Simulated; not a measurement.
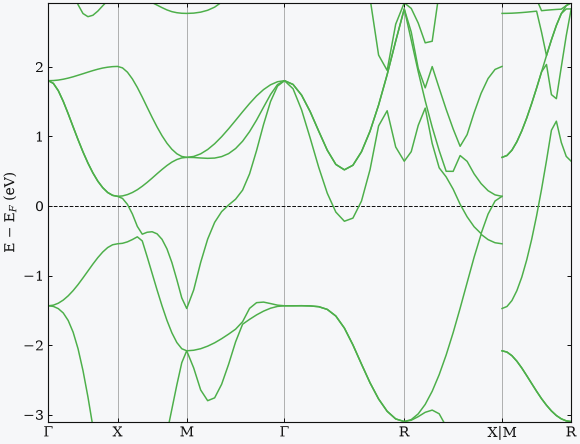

Band structure. Energies are counted from the Fermi level.

### Which Bravais lattice do the labels of the path belong to?

A simple cubic lattice: the path Γ–X–M–Γ–R–X|M–R runs through the special points of its Brillouin zone.

The material is CsCl-type TiAl, space group Pm-3m, 2 atoms in the cell; cubic a = 3.179 Å.

Method: PBEsol, JTH PAW, no spin polarisation, no spin-orbit coupling, 8×8×8 k mesh, 1230 eV cutoff, Fermi-Dirac smearing of 0.05 eV.

### Metal, semiconductor or insulator?

A metal: 1 band crosses the Fermi level along this path.

### On which lines of the path do bands cross the Fermi level?

Bands cross the Fermi level on X–M, M–Γ, Γ–R, R–X and M–R, and not on Γ–X.

### Which levels at M lie nearest to the Fermi level?

At M the nearest levels lie 1.47 eV below and 0.70 eV above the Fermi level.

The PAW data sets were made with another functional. The usual form of TiAl is tetragonal (L1₀).

Time and hardware: the PBEsol band structure behind this (2 atoms in its input) took 4.9 s of wall time on 2 threads of Arm Neoverse V2, with a peak memory of 0.38 GiB. The host was shared with other jobs. The program was a development build.
